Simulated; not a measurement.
Run report: InSe, single-point calculation

InSe (8 atoms in the cell), computed with DFT PBE+D3(BJ), scalar-relativistic, plane waves, PAW, no spin polarisation.

The structure derives from an entry of the Crystallography Open Database. It belongs to a series of runs on one base structure; here: the relaxed cell repeated 2 times. Figures and captions count atoms from 1; the log counts them from 0 in places.

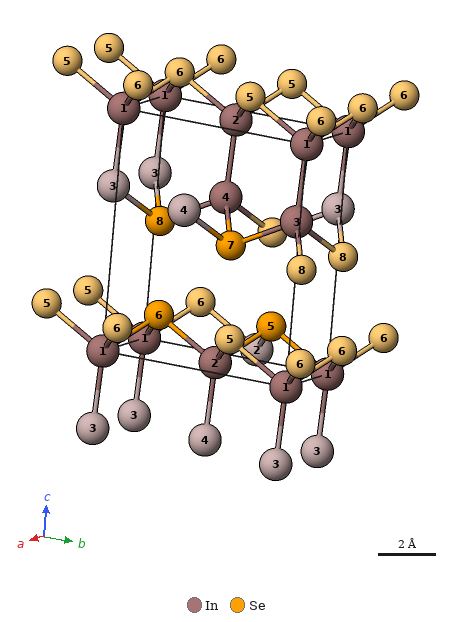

Fig. 1: The structure (ball-and-stick view of the cell of the calculation, seen at an oblique angle; neighbours outside the cell are drawn fainter; atoms are numbered from 1 in the order of the input).

### Input
```yaml
crystal:
  lattice:
    - [-4.0363944526, 0.0, 0.0]
    - [0.0, 6.9912402714, 0.0]
    - [2.0181972263, -1.1652067119, -8.303325082]
  atoms:
    - { symbol: In, position: [0.9999287425, 0.9999762475, 0.9998574849] }
    - { symbol: In, position: [0.4999287425, 0.4999762475, 0.9998574849] }
    - { symbol: In, position: [0.8317349665, 0.9439116555, 0.6634699331] }
    - { symbol: In, position: [0.3317349665, 0.4439116555, 0.6634699331] }
    - { symbol: Se, position: [0.0772921936, 0.6924307312, 0.1545843872] }
    - { symbol: Se, position: [0.5772921936, 0.1924307312, 0.1545843872] }
    - { symbol: Se, position: [0.7544940974, 0.5848313658, 0.5089881948] }
    - { symbol: Se, position: [0.2544940974, 0.0848313658, 0.5089881948] }
basis:
  ecutwfc: 420
kpoints:
  mp_grid: { grid: [10, 6, 10] }
hamiltonian:
  xc: pbe
  dispersion: d3bj
scf:
  occupations: { method: gaussian, width: 0.03 }
output:
  forces: true
  stress: true
  eigenvalues: true
```

Hardware: 2 threads of Intel Xeon @ 2.50GHz (Skylake/Cascade Lake), 64 GiB of memory available, shared host.

Command:
```bash
dft run input.yaml --threads 2 --pin off --max-ram 5120MiB --backend cpu --events-out ev --progress --plain --runs-dir out
```

### The program's output
```
Engine: dft, x86_64-unknown-linux-gnu
Pseudopotentials: kind: paw
Pseudopotential: In, paw, valence charge 13, recommended cutoff 420 eV (normal), In.paw
Pseudopotential: Se, paw, valence charge 16, recommended cutoff 420 eV (normal), Se.paw
Functional definition: PBE
  parameter kappa = 0.804
  parameter beta = 0.06672455060314922
  exchange = pbe_x(kappa = kappa, mu = beta*pi^2/3)
  correlation = pbe_c(beta = beta)
Crystal: 8 atoms, lattice volume = 234.315 Å³
Basis set: ecut = 420 eV, 4605 PW (Γ), exchange–correlation on 54×96×120 points (8 copies of the dense FFT grid, shifted against one another)
Bands: 70, of which v1, the nominal top of the filled ones, is band 58 counted from 1 (57 counted from 0)
Symmetry: 4 space group operations
Space group: R3m (ITA 160), of the structure as read, at distance tolerance 6.2e-5 Å
k-points: 172 of 600 (time reversal used)
Non-local potential: In, projectors of the file, l = 0: 2, l = 1: 2, l = 2: 2, l = 3: 2
Non-local potential: Se, projectors of the file, l = 0: 2, l = 1: 2, l = 2: 3, l = 3: 1
PAW form: soft (Blöchl's): semilocal exchange-correlation on the pseudo side does not see the compensation charge
PAW one-centre angular grid: In, 590 points (default); XC on 64 Gauss nodes
PAW one-centre angular grid: Se, 590 points (default); XC on 64 Gauss nodes
Initial density: superposition of atomic densities (neutral atoms: chi_scale 0, normalization atom), corrected by the library's trained network
Initial wavefunctions: pseudopotential atomic-orbital guess
Functional: x = pbe(κ = 0.804, μ = 0.2195149727645171), c = pbe(β = 0.06672455060314922)
SCF iter   1: F=—  HF=-44274.172255 eV  |F-HF|=—  |Δ(HF+E_count)|=         —  Δρ=1.62e-3  dr2=1.61e-2  ethr=1.77e-3  ⟨swp⟩=6.1  Hψ=45606  notcnv=0  defer=14
preconditioner: auto → Resta (q_TF=auto, 2.427 Å⁻¹)  ε∞=3.3  [insulator: Δε(μ)=0.297 eV  Ē_g=13.910 eV  σ=0.030 eV  W_gap=1.00  n_scr=54 (ndim 8)  ℏωp=21.1 eV  f_vac=0.082  D(μ)=0.00/eV (n_scr^D=0)  ε∞_Penn≈3.3]
SCF iter   2: F=—  HF=-44274.166300 eV  |F-HF|=—  |Δ(HF+E_count)|=   5.95e-3  Δρ=6.98e-4  dr2=1.08e-3  ethr=1.39e-5  ⟨swp⟩=2.0  Hψ=21241  notcnv=0  defer=1288
SCF iter   3: F=—  HF=-44274.166467 eV  |F-HF|=—  |Δ(HF+E_count)|=   1.66e-4  Δρ=3.57e-4  dr2=2.97e-4  ethr=9.30e-7  ⟨swp⟩=2.9  Hψ=20395  notcnv=0  defer=772
automatic band count: iteration 3 solves 67 bands in place of 70: the levels show a gap, and the empty bands left out lie too high to hold charge; the band table lists the bands solved (type scf.n_extra_bands for more)
SCF iter   4: F=—  HF=-44274.166677 eV  |F-HF|=—  |Δ(HF+E_count)|=   2.10e-4  Δρ=7.67e-5  dr2=1.33e-5  ethr=2.56e-7  ⟨swp⟩=2.0  Hψ=13852  notcnv=0  defer=772
SCF iter   5: F=—  HF=-44274.166743 eV  |F-HF|=—  |Δ(HF+E_count)|=   6.61e-5  Δρ=2.28e-5  dr2=2.06e-6  ethr=1.14e-8  ⟨swp⟩=2.0  Hψ=20728  notcnv=0  defer=772
SCF iter   6: F=—  HF=-44274.166744 eV  |F-HF|=—  |Δ(HF+E_count)|=   1.17e-6  Δρ=9.12e-6  dr2=2.47e-7  ethr=1.77e-9  ⟨swp⟩=2.0  Hψ=20728  notcnv=0  defer=772
SCF iter   7: F=-44274.166745 eV  HF=-44274.166745 eV  |F-HF|=6.96e-9  |Δ(HF+E_count)|=   4.00e-7  Δρ=2.27e-6  dr2=1.16e-8  ethr=8.62e-11  ⟨swp⟩=8.2  Hψ=42461  notcnv=0
SCF 1 converged in 7 iterations: F = -44274.166745 eV  dr2 = 1.16e-8
  greatest PAW one-centre occupation: 1.000 electrons in one spin orbital (limit 2), on the Se atom at site 7 (counted from 0), in its partial waves of l = 2
SCF converged after 7 iterations
Free energy (F): -44274.166745 eV
Harris-Foulkes:  -44274.166745 eV  (|F-HF|=6.96e-9)
Internal energy: -44274.166745 eV  (E = F + TS)
E sigma→0 (E₀):  -44274.166745 eV
Fermi energy:    7.461178 eV
--- Per-component energies (eV) ---
  E_band       = -1825.044548
  E_kinetic    = 1444.744649
  E_local      = -15747.400782  (includes V_loc(G=0)·N_el)
  E_nonlocal   = -914.104717
  E_hartree    = 7259.461082
  E_xc         = -1277.288818
  E_vxc        = -788.784064  (∫ρ·V_xc dr)
  E_paw        = -24265.368772  (= ΣΔE_a)
  E_vpaw       = -338.417871  (= ΣTr[D̂ρ^β])
  E_aug_tail   = -0.002313  (compensation charges beyond the density's cutoff)
  E_ewald      = -10771.808417
  E_disp       = -2.398656  (pairwise vdW)
  E_smearing   = -0.000000  (= −TS)
  E_closure    = 0.000000  (closes the sum)
  Σ components = -44274.166745   (vs F -44274.166745, Δ=0.00e0)
--- Forces (eV/Å), atoms counted from 1 ---
  atom   1  In    -0.00000000    -0.00001002    -0.00227486
  atom   2  In    -0.00000000    -0.00001002    -0.00227486
  atom   3  In     0.00000000    -0.00000554     0.00201547
  atom   4  In     0.00000000    -0.00000554     0.00201547
  atom   5  Se     0.00000000     0.00001805     0.00141634
  atom   6  Se     0.00000000     0.00001805     0.00141634
  atom   7  Se    -0.00000000    -0.00000342    -0.00114344
  atom   8  Se    -0.00000000    -0.00000342    -0.00114344
  max |Σ_I F_I| component: 2.70e-5 eV/Å
--- Stress (GPa, compression-positive) ---
        0.005464       0.000000       0.000000
        0.000000       0.004718       0.000029
        0.000000       0.000029      -0.000900
  P = ⅓ Tr σ = 0.0031 GPa (0.031 kbar)
--- Band table (eV; the first three rows and the last of 172) ---
  k-point 0: bands = ["-40.1838", "-40.1838", "-40.1838", "-40.1835", "-40.1786", "-40.1786", "-40.1786", "-40.1784", "-40.1563", "-40.1562", "-40.1562", "-40.1562", "-40.1528", "-40.1527", "-40.1527", "-40.1527", "-40.1460", "-40.1459", "-40.1431", "-40.1429", "-7.6453", "-7.5320", "-7.5308", "-7.4734", "-7.3433", "-7.3433", "-7.3417", "-7.2787", "-7.2590", "-7.2590", "-7.2520", "-7.2520", "-7.1887", "-7.1863", "-7.1402", "-7.0837", "-7.0763", "-7.0763", "-7.0469", "-6.9138", "-6.2224", "-5.7608", "-5.0142", "-4.8241", "0.8926", "0.9506", "1.7387", "3.8144", "3.9032", "4.8759", "4.9251", "5.0997", "5.6328", "5.7139", "5.9288", "5.9288", "6.0700", "6.0700", "8.4159", "9.0062", "9.2412", "9.3266", "10.9703", "11.2767", "11.5563", "11.5563", "11.9600"]
  k-point 1: bands = ["-40.1838", "-40.1838", "-40.1838", "-40.1835", "-40.1786", "-40.1786", "-40.1786", "-40.1784", "-40.1563", "-40.1562", "-40.1562", "-40.1562", "-40.1528", "-40.1527", "-40.1527", "-40.1527", "-40.1460", "-40.1459", "-40.1431", "-40.1429", "-7.6446", "-7.5329", "-7.5308", "-7.4732", "-7.3433", "-7.3433", "-7.3417", "-7.2787", "-7.2590", "-7.2590", "-7.2521", "-7.2520", "-7.1887", "-7.1863", "-7.1404", "-7.0837", "-7.0763", "-7.0763", "-7.0476", "-6.9138", "-6.2136", "-5.7708", "-5.0099", "-4.8285", "0.8983", "0.9792", "1.7271", "3.7934", "3.8236", "4.8970", "4.8978", "5.1301", "5.6061", "5.8439", "5.9192", "5.9192", "6.0804", "6.0804", "8.4836", "8.8973", "9.1648", "9.3552", "10.9093", "11.2802", "11.5459", "11.5459", "11.9019"]
  k-point 2: bands = ["-40.1838", "-40.1838", "-40.1838", "-40.1835", "-40.1786", "-40.1786", "-40.1786", "-40.1784", "-40.1563", "-40.1562", "-40.1562", "-40.1562", "-40.1528", "-40.1527", "-40.1527", "-40.1527", "-40.1460", "-40.1459", "-40.1431", "-40.1429", "-7.6426", "-7.5353", "-7.5309", "-7.4729", "-7.3434", "-7.3434", "-7.3419", "-7.2786", "-7.2589", "-7.2589", "-7.2521", "-7.2521", "-7.1887", "-7.1863", "-7.1408", "-7.0836", "-7.0763", "-7.0763", "-7.0495", "-6.9138", "-6.1883", "-5.7990", "-4.9973", "-4.8414", "0.9142", "1.0592", "1.6952", "3.5404", "3.8585", "4.8479", "4.9116", "5.1882", "5.5777", "5.8986", "5.8986", "6.1031", "6.1031", "6.1618", "8.6408", "8.6511", "8.9783", "9.3889", "10.7928", "11.2280", "11.5198", "11.5198", "11.7702"]
  k-point 171: bands = ["-40.1838", "-40.1838", "-40.1835", "-40.1835", "-40.1786", "-40.1786", "-40.1784", "-40.1784", "-40.1563", "-40.1563", "-40.1562", "-40.1562", "-40.1528", "-40.1528", "-40.1527", "-40.1527", "-40.1459", "-40.1459", "-40.1429", "-40.1429", "-7.6426", "-7.6399", "-7.5383", "-7.5353", "-7.4729", "-7.4724", "-7.3421", "-7.3419", "-7.2786", "-7.2786", "-7.1887", "-7.1886", "-7.1863", "-7.1863", "-7.1413", "-7.1408", "-7.0836", "-7.0834", "-6.9139", "-6.9138", "-4.9973", "-4.9780", "-4.8611", "-4.8414", "0.9142", "0.9361", "1.6529", "1.6952", "3.8585", "3.9281", "4.8035", "4.8358", "4.8479", "4.9116", "5.1882", "5.2428", "5.5777", "5.6340", "8.6511", "8.6516", "8.9662", "8.9783", "10.6887", "10.7928", "11.0839", "11.2280", "11.6339"]
```

### Summary

| quantity | value |
| --- | --- |
| outcome | converged |
| space group (tolerance 0.01 Å) | R3m (160) |
| electrons treated | 116 |
| free energy | −44274.1667 eV |
| Fermi energy | 7.461 eV |
| gap on the k-point mesh | 0.30 eV |
| pressure | 0.00 GPa |
| largest force (length of the vector) | 0.002 eV/Å |
| wall time | 1.7 min (CPU time 3.4 min) |
| peak memory | 1.9 GiB |
